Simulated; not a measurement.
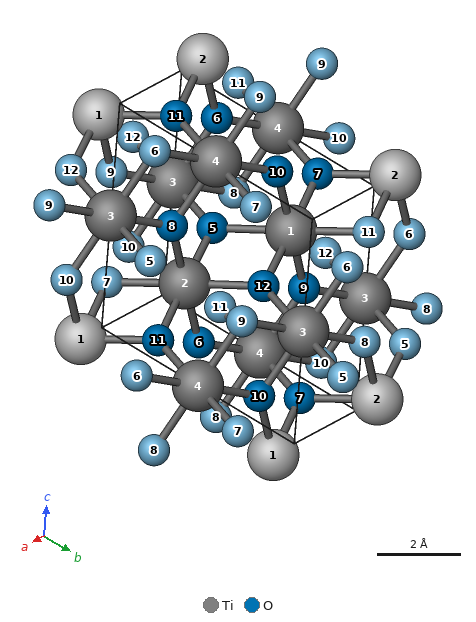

*The structure as given in the input (ball-and-stick view of the cell of the calculation, seen slightly off an axis; neighbours outside the cell are drawn fainter; atoms are numbered from 1 in the order of the input).*

**Run report: TiO₂, field-gradient calculation**

The run: field-gradient calculation of TiO₂ (Imma, 12 atoms in the cell). Method and program: DFT, PBE, plane waves, PAW, no spin polarisation.

The structure derives from a Materials Project entry. Figures and captions count atoms from 1; the log counts them from 0 in places.

## What the program printed
```
Engine: dft, x86_64-unknown-linux-gnu
Pseudopotentials: kind: paw
Pseudopotential: Ti, paw, valence charge 12, recommended cutoff 420 eV (normal), Ti.paw
Pseudopotential: O, paw, valence charge 6, recommended cutoff 420 eV (normal), O.paw
Functional definition: PBE
  parameter kappa = 0.804
  parameter beta = 0.06672455060314922
  exchange = pbe_x(kappa = kappa, mu = beta*pi^2/3)
  correlation = pbe_c(beta = beta)
Crystal: 12 atoms, lattice volume = 128.523 Å³
Basis set: ecut = 420 eV, 2497 PW (Γ), exchange–correlation on 80×80×80 points (8 copies of the dense FFT grid, shifted against one another)
Bands: 60, of which v1, the nominal top of the filled ones, is band 48 counted from 1 (47 counted from 0)
Symmetry: 8 space group operations
Space group: Imma (ITA 74), of the structure as read, at distance tolerance 5.0e-5 Å
k-points: 46 of 216
Non-local potential: Ti, projectors of the file, l = 0: 3, l = 1: 2, l = 2: 3, l = 3: 1
Non-local potential: O, projectors of the file, l = 0: 2, l = 1: 2, l = 2: 1
PAW form: soft (Blöchl's): semilocal exchange-correlation on the pseudo side does not see the compensation charge
PAW one-centre angular grid: Ti, 590 points (default); XC on 64 Gauss nodes
PAW one-centre angular grid: O, 110 points (default); XC on 64 Gauss nodes
Initial density: superposition of atomic densities (neutral atoms: chi_scale 0, normalization atom), corrected by the library's trained network
Initial wavefunctions: pseudopotential atomic-orbital guess
Functional: x = pbe(κ = 0.804, μ = 0.2195149727645171), c = pbe(β = 0.06672455060314922)
SCF iter   1: F=—  HF=-14554.604086 eV  |F-HF|=—  |Δ(HF+E_count)|=         —  Δρ=2.25e-3  dr2=4.19e-3  ethr=1.77e-3  ⟨swp⟩=4.7  Hψ=9946  notcnv=0  defer=30
preconditioner: auto → Resta (q_TF=auto, 2.599 Å⁻¹)  ε∞=9.0  [insulator: Δε(μ)=1.815 eV  Ē_g=9.250 eV  n_scr=42 (ndim 8)  ℏωp=26.2 eV  f_vac=0.025  ε∞_Penn≈9.0]
SCF iter   2: F=—  HF=-14554.605441 eV  |F-HF|=—  |Δ(HF+E_count)|=   1.35e-3  Δρ=1.39e-3  dr2=1.36e-3  ethr=4.36e-6  ⟨swp⟩=2.7  Hψ=4695  notcnv=0  defer=253
SCF iter   3: F=—  HF=-14554.605837 eV  |F-HF|=—  |Δ(HF+E_count)|=   3.96e-4  Δρ=6.77e-4  dr2=2.94e-4  ethr=1.42e-6  ⟨swp⟩=2.1  Hψ=3914  notcnv=0  defer=253
SCF iter   4: F=—  HF=-14554.606176 eV  |F-HF|=—  |Δ(HF+E_count)|=   3.38e-4  Δρ=2.59e-4  dr2=5.30e-5  ethr=3.06e-7  ⟨swp⟩=2.3  Hψ=3890  notcnv=0  defer=253
SCF iter   5: F=—  HF=-14554.606243 eV  |F-HF|=—  |Δ(HF+E_count)|=   6.75e-5  Δρ=6.01e-5  dr2=4.53e-6  ethr=5.52e-8  ⟨swp⟩=2.3  Hψ=3930  notcnv=0  defer=253
SCF iter   6: F=—  HF=-14554.606245 eV  |F-HF|=—  |Δ(HF+E_count)|=   2.08e-6  Δρ=2.46e-5  dr2=9.54e-7  ethr=4.72e-9  ⟨swp⟩=2.6  Hψ=4216  notcnv=0  defer=253
SCF iter   7: F=-14554.606245 eV  HF=-14554.606245 eV  |F-HF|=3.16e-8  |Δ(HF+E_count)|=   4.85e-8  Δρ=7.94e-6  dr2=8.22e-8  ethr=1.04e-10  ⟨swp⟩=9.0  Hψ=18446  notcnv=0
SCF 1 converged in 7 iterations: F = -14554.606245 eV  dr2 = 8.22e-8
  greatest PAW one-centre occupation: 0.999 electrons in one spin orbital (limit 2), on the Ti atom at site 3 (counted from 0), in its partial waves of l = 0
```

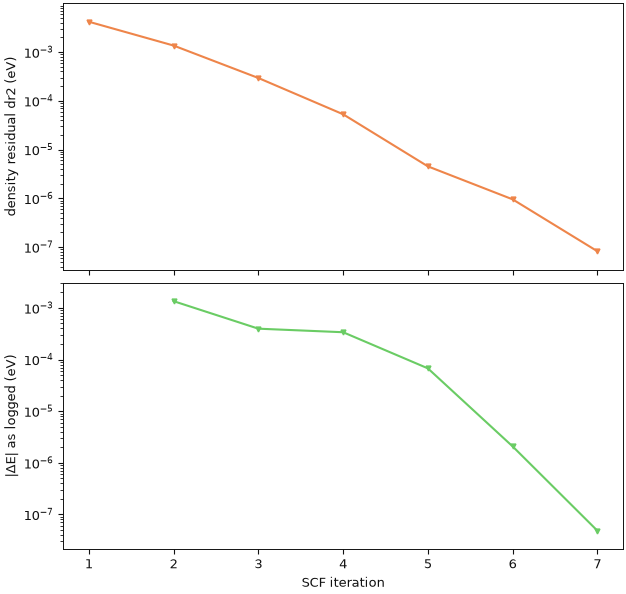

*Convergence of the self-consistent field: density residual dr2 and size of the energy change against the SCF iteration.*

The residual falls at every step.

```
SCF converged after 7 iterations
Free energy (F): -14554.606245 eV
Harris-Foulkes:  -14554.606245 eV  (|F-HF|=3.16e-8)
Internal energy: -14554.606245 eV  (E = F + TS)
E sigma→0 (E₀):  -14554.606245 eV
Fermi energy:    8.691418 eV
--- Per-component energies (eV) ---
  E_band       = -821.022228
  E_kinetic    = 2486.243968
  E_local      = -6274.770668  (includes V_loc(G=0)·N_el)
  E_nonlocal   = 392.443348
  E_hartree    = 2385.191096
  E_xc         = -983.758421
  E_vxc        = -1245.738552  (∫ρ·V_xc dr)
  E_paw        = -5442.623893  (= ΣΔE_a)
  E_vpaw       = -949.594104  (= ΣTr[D̂ρ^β])
  E_aug_tail   = 0.020438  (compensation charges beyond the density's cutoff)
  E_ewald      = -7117.352114
  E_smearing   = -0.000000  (= −TS)
  E_closure    = 0.000000  (closes the sum)
  Σ components = -14554.606245   (vs F -14554.606245, Δ=0.00e0)
--- Forces (eV/Å), atoms counted from 1 ---
  atom   1  Ti     0.00000000     0.00000000    -0.01494768
  atom   2  Ti    -0.00000000     0.00000000     0.01494768
  atom   3  Ti     0.00000000     0.00000000    -0.00000000
  atom   4  Ti    -0.00000000     0.00000000     0.00000000
  atom   5  O     -0.02278889     0.00000000     0.04645164
  atom   6  O      0.00000000    -0.05724620    -0.01835265
  atom   7  O      0.02278889     0.00000000     0.04645164
  atom   8  O     -0.00000000     0.05724620    -0.01835265
  atom   9  O      0.00000000    -0.05724620     0.01835265
  atom  10  O     -0.00000000     0.05724620     0.01835265
  atom  11  O     -0.02278889     0.00000000    -0.04645164
  atom  12  O      0.02278889     0.00000000    -0.04645164
  max |Σ_I F_I| component: 2.08e-17 eV/Å
--- Stress (GPa, compression-positive) ---
       -1.895539       0.000000       0.000000
        0.000000      -1.132415      -0.000000
        0.000000      -0.000000      -1.041807
  P = ⅓ Tr σ = -1.3566 GPa (-13.566 kbar)
--- PAW observables at the nuclei: V_zz in 10²¹ V/m², potentials from the cell's mean, atoms counted from 1 ---
  atom   1  Ti V_zz =    -2.449151   η = 0.5674   by run symmetry: allowed   C_q = -14.6274 MHz
            electrostatic potential = -2526.492469 V   contact ρ = none
  atom   2  Ti V_zz =    -2.449151   η = 0.5674   by run symmetry: allowed   C_q = -14.6274 MHz
            electrostatic potential = -2526.492469 V   contact ρ = none
  atom   3  Ti V_zz =    -2.402098   η = 0.5975   by run symmetry: allowed   C_q = -14.3464 MHz
            electrostatic potential = -2526.484415 V   contact ρ = none
  atom   4  Ti V_zz =    -2.402098   η = 0.5975   by run symmetry: allowed   C_q = -14.3464 MHz
            electrostatic potential = -2526.484415 V   contact ρ = none
  atom   5  O  V_zz =    +2.656824   η = 0.8989   by run symmetry: allowed   C_q = -1.6433 MHz
            electrostatic potential = -624.292579 V   contact ρ = none
  atom   6  O  V_zz =    +2.652703   η = 0.9111   by run symmetry: allowed   C_q = -1.6408 MHz
            electrostatic potential = -624.292372 V   contact ρ = none
  atom   7  O  V_zz =    +2.656824   η = 0.8989   by run symmetry: allowed   C_q = -1.6433 MHz
            electrostatic potential = -624.292579 V   contact ρ = none
  atom   8  O  V_zz =    +2.652703   η = 0.9111   by run symmetry: allowed   C_q = -1.6408 MHz
            electrostatic potential = -624.292372 V   contact ρ = none
  atom   9  O  V_zz =    +2.652703   η = 0.9111   by run symmetry: allowed   C_q = -1.6408 MHz
            electrostatic potential = -624.292372 V   contact ρ = none
  atom  10  O  V_zz =    +2.652703   η = 0.9111   by run symmetry: allowed   C_q = -1.6408 MHz
            electrostatic potential = -624.292372 V   contact ρ = none
  atom  11  O  V_zz =    +2.656824   η = 0.8989   by run symmetry: allowed   C_q = -1.6433 MHz
            electrostatic potential = -624.292579 V   contact ρ = none
  atom  12  O  V_zz =    +2.656824   η = 0.8989   by run symmetry: allowed   C_q = -1.6433 MHz
            electrostatic potential = -624.292579 V   contact ρ = none
--- Band table (eV; the first three rows and the last of 46) ---
  k-point 0: bands = ["-48.2393", "-48.2231", "-48.1972", "-48.1900", "-24.7508", "-24.7448", "-24.5312", "-24.5298", "-24.4042", "-24.3965", "-24.3899", "-24.3845", "-24.3844", "-24.3815", "-24.3444", "-24.3142", "-9.3660", "-8.2418", "-8.1285", "-8.1283", "-7.8628", "-7.8616", "-7.5719", "-7.5700", "3.0696", "3.5101", "3.9825", "4.1480", "4.1488", "4.2360", "4.2388", "4.9998", "5.0000", "5.2643", "5.2657", "5.9921", "5.9947", "6.1916", "6.1943", "6.7944", "7.4773", "7.4839", "8.0166", "8.0230", "8.0233", "8.2538", "8.2554", "8.6914", "10.5290", "10.8089", "11.0684", "11.1215", "11.1441", "11.2308", "11.2536", "11.8232", "11.8316", "11.8471", "11.8625", "12.8878"]
  k-point 1: bands = ["-48.2362", "-48.2212", "-48.1997", "-48.1925", "-24.7259", "-24.7181", "-24.5234", "-24.5158", "-24.4204", "-24.4138", "-24.3906", "-24.3826", "-24.3786", "-24.3771", "-24.3706", "-24.3442", "-9.2518", "-8.2044", "-8.1785", "-8.0934", "-7.9304", "-7.8406", "-7.6527", "-7.6118", "3.2414", "3.6498", "3.9947", "4.1316", "4.1611", "4.2914", "4.4121", "4.9161", "4.9223", "5.1997", "5.3793", "6.1171", "6.1451", "6.2069", "6.3572", "6.6087", "7.2951", "7.3868", "7.5695", "7.8574", "7.9618", "7.9838", "8.0508", "8.6088", "10.7394", "10.9913", "11.0581", "11.0795", "11.2840", "11.2889", "11.3883", "11.7511", "11.7862", "11.8263", "12.0438", "13.0053"]
  k-point 2: bands = ["-48.2278", "-48.2159", "-48.2067", "-48.1993", "-24.6561", "-24.6442", "-24.5050", "-24.4823", "-24.4512", "-24.4472", "-24.4311", "-24.4271", "-24.3927", "-24.3831", "-24.3780", "-24.3720", "-8.9492", "-8.2750", "-8.1087", "-8.0806", "-7.9964", "-7.8606", "-7.8410", "-7.7187", "3.5743", "4.1070", "4.1547", "4.2051", "4.2055", "4.3535", "4.5474", "4.7967", "5.0136", "5.1410", "5.6100", "5.8189", "6.3263", "6.4025", "6.4201", "6.6140", "6.6764", "6.8091", "7.1922", "7.5241", "7.6356", "7.6780", "7.9686", "8.3306", "10.9282", "10.9850", "11.0275", "11.4026", "11.5370", "11.6166", "11.6621", "11.6906", "11.7010", "11.8545", "12.2576", "12.7065"]
  k-point 45: bands = ["-48.2348", "-48.2275", "-48.1972", "-48.1901", "-24.7515", "-24.7455", "-24.5417", "-24.5405", "-24.4023", "-24.3947", "-24.3886", "-24.3832", "-24.3777", "-24.3750", "-24.3321", "-24.3264", "-8.7304", "-8.7287", "-8.0445", "-8.0443", "-7.9677", "-7.9665", "-7.6906", "-7.6887", "3.3047", "3.3070", "4.3399", "4.3443", "4.9358", "4.9358", "5.1171", "5.1176", "5.1524", "5.1526", "5.9320", "5.9335", "5.9610", "5.9665", "6.4662", "6.4711", "6.5922", "6.5976", "7.2938", "7.2951", "7.4366", "7.4392", "7.6428", "7.6469", "10.5577", "10.5658", "11.1630", "11.1650", "11.5722", "11.5736", "11.8066", "11.8213", "12.2490", "12.2581", "12.4187", "12.4229"]
--- Löwdin populations: 12 sites ---
  site symbol       q [e]
     0     Ti     10.6211
     1     Ti     10.6211
     2     Ti     10.6204
     3     Ti     10.6204
     4      O      6.6494
     5      O      6.6500
     6      O      6.6494
     7      O      6.6500
     8      O      6.6500
     9      O      6.6500
    10      O      6.6494
    11      O      6.6494
  spilling = 0.003327 (of n_electrons = 96.000000)
```

## File populations.tsv
```
# site	symbol	l	j	q
# orbitals = lowdin
# n_electrons = 96.000000
# spilling = 0.003327
0	Ti	0_3S	-	1.931561
0	Ti	0_4S	-	0.442520
0	Ti	1_3P	-	5.988581
0	Ti	2_3D	-	2.258459
1	Ti	0_3S	-	1.931561
1	Ti	0_4S	-	0.442520
1	Ti	1_3P	-	5.988581
1	Ti	2_3D	-	2.258459
2	Ti	0_3S	-	1.931588
2	Ti	0_4S	-	0.442630
2	Ti	1_3P	-	5.988662
2	Ti	2_3D	-	2.257569
3	Ti	0_3S	-	1.931588
3	Ti	0_4S	-	0.442630
3	Ti	1_3P	-	5.988662
3	Ti	2_3D	-	2.257569
4	O	0_2S	-	1.762670
4	O	1_2P	-	4.886706
5	O	0_2S	-	1.762752
5	O	1_2P	-	4.887245
6	O	0_2S	-	1.762670
6	O	1_2P	-	4.886706
7	O	0_2S	-	1.762752
7	O	1_2P	-	4.887245
8	O	0_2S	-	1.762752
8	O	1_2P	-	4.887245
9	O	0_2S	-	1.762752
9	O	1_2P	-	4.887245
10	O	0_2S	-	1.762670
10	O	1_2P	-	4.886706
11	O	0_2S	-	1.762670
11	O	1_2P	-	4.886706
```

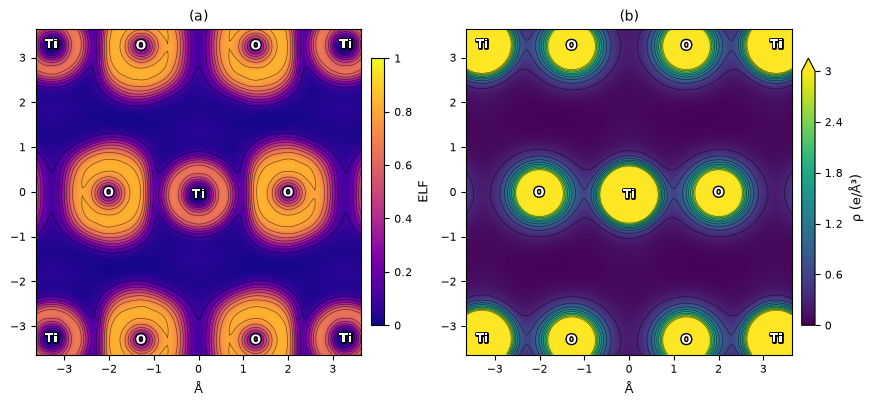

*(a) ELF; (b) valence pseudo-density on the (100) plane of the conventional cell.*

Atoms in the plane: Ti and O. Ti–O (2.00 Å): ρ is about 0.62 e/Å³ halfway; the ELF is about 0.20 at the midpoint. Away from the nuclei the density in this plane falls to 0.03 e/Å³ at its lowest. The strong features right at Ti lie inside the PAW spheres (semicore, d or f shells) and say nothing about bonding. Core electrons are frozen (PAW), so the fields are smoothed inside the atomic spheres.

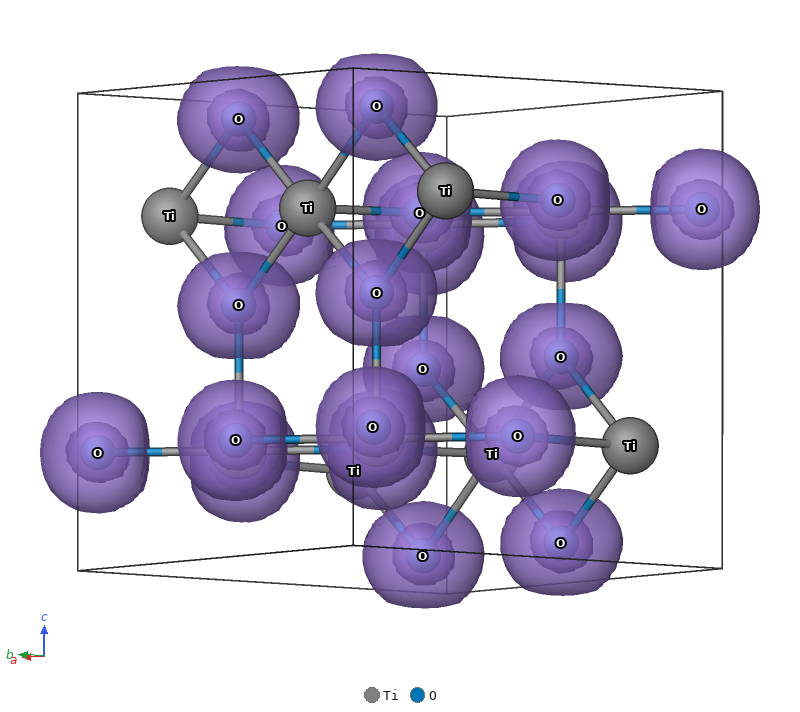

*Isosurface of the ELF at 0.75 (purple), seen at an oblique angle. Only the valence region is drawn (cores and ρ < 0.01 e/Å³ removed). Sticks mark near contacts. The outline is the cell set on symmetry axes.*

Along the contacts the grid gives the following. Ti–O (1.94 Å): the ELF is about 0.20 at the midpoint. Ti–O (1.98 Å): the ELF is about 0.20 at the midpoint.

The run was set up as follows.

## Input file
```yaml
crystal:
  lattice:
    - [-2.97316, 3.287369, 3.287402]
    - [2.97316, -3.287369, 3.287402]
    - [2.97316, 3.287369, -3.287402]
  atoms:
    - { symbol: Ti, position: [0.504755, 0.754755, 0.75] }
    - { symbol: Ti, position: [0.495245, 0.245245, 0.25] }
    - { symbol: Ti, position: [0.0, 0.0, 0.5] }
    - { symbol: Ti, position: [0.0, 0.5, 0.0] }
    - { symbol: O, position: [0.304919, 0.30477, 0.499851] }
    - { symbol: O, position: [0.195484, 0.250383, 0.945101] }
    - { symbol: O, position: [0.304919, 0.805068, 0.000149] }
    - { symbol: O, position: [0.805282, 0.250383, 0.554899] }
    - { symbol: O, position: [0.194718, 0.749617, 0.445101] }
    - { symbol: O, position: [0.804516, 0.749617, 0.054899] }
    - { symbol: O, position: [0.695081, 0.194932, 0.999851] }
    - { symbol: O, position: [0.695081, 0.69523, 0.500149] }
kpoints:
  mp_grid: { grid: [6, 6, 6] }
scf:
  occupations: { method: tetrahedron_uncorrected }
hamiltonian:
  xc: pbe
  pseudopotentials: { kind: paw, frozen_core: stored }
output:
  forces: true
  stress: true
  populations: true
  efg: { quadrupole_moments_barn: { Ti: 0.247, O: -0.02558 } }
  write_density: true
  write_potential: true
  elf: true
  volumetric_format: npy
```

Run as:
```bash
dft run input.yaml --threads 1 --pin off --max-ram 3072MiB --backend cpu --events-out ev --progress --plain --runs-dir out
```

## Summary

| quantity | value |
| --- | --- |
| outcome | converged |
| space group (tolerance 0.01 Å) | Imma (74) |
| electrons treated | 96 |
| free energy | −14554.6062 eV |
| Fermi energy | 8.691 eV |
| gap on the k-point mesh | 1.84 eV |
| pressure | −1.36 GPa |
| field gradient V_zz (10²¹ V/m²) | Ti −2.45, Ti −2.45, Ti −2.40, Ti −2.40, O 2.66, O 2.65, O 2.66, O 2.65 (the first 8 of 12 sites) |
| largest force (length of the vector), held atoms and coordinates included | 0.060 eV/Å |
| hardware | 1 thread of Intel Xeon (Granite Rapids), 64 GiB of memory available, shared host |
| wall time | 11 s |
| peak memory | 0.59 GiB |

Settings chosen away from the usual ones: scf.occupations.width = null, scf.occupations.method = "tetrahedron_uncorrected".
